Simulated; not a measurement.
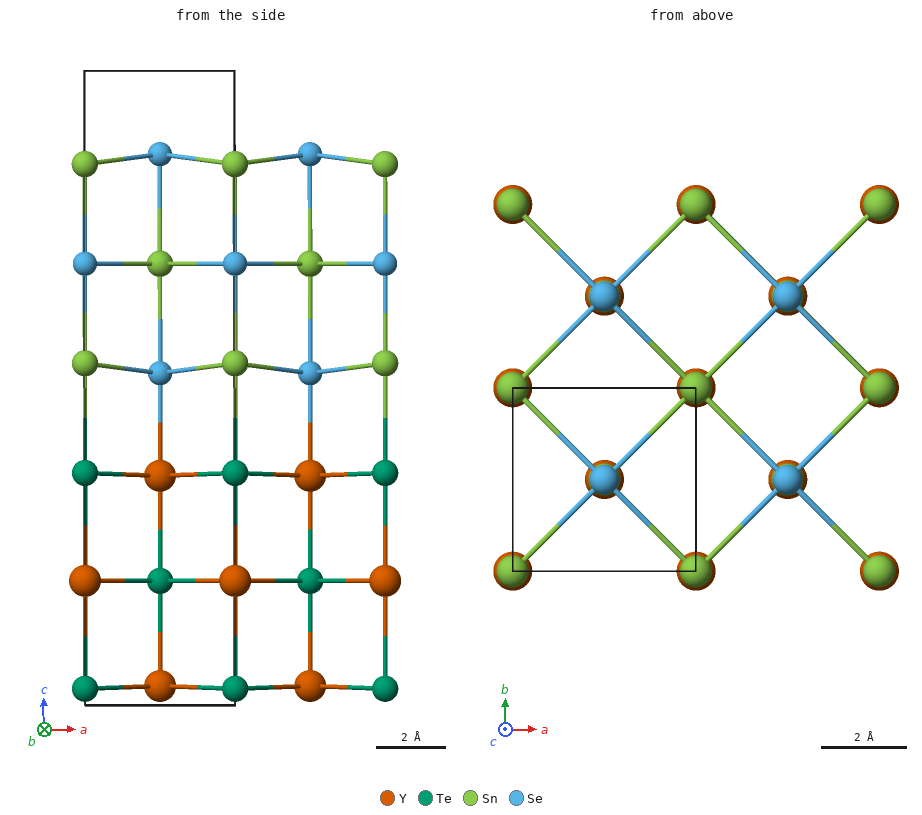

A ball-and-stick picture of a periodic stack of two materials, seen from the side and from above; the box is the simulation cell in a reduced setting, and 2×2 cells are drawn in the plane (a layer on the cell's face shows at both ends).

**Identify both sides of the interface and their planes.**

YTe (1 0 0) (Fm-3m, 6 atoms) and SnSe (1 0 0) (Fm-3m, 6 atoms).

**Give the in-plane cell and the period of the stack.**

The in-plane vectors are 4.36 and 4.36 Å long, those of YTe, to which SnSe is strained; the stack repeats after 18.4 Å.

The atoms and the stacking vector were relaxed with the program, DFT PBE, scalar-relativistic, plane waves, PAW, the in-plane cell held. The two parents, named as they started, are listed structures, not always the stable forms, and thin layers can change their stacking on relaxation.

Run time: the PBE cell relaxation behind this (12 atoms in its input) took 8.3 min (wall time) on one thread (processor not recorded). The program was a development build.
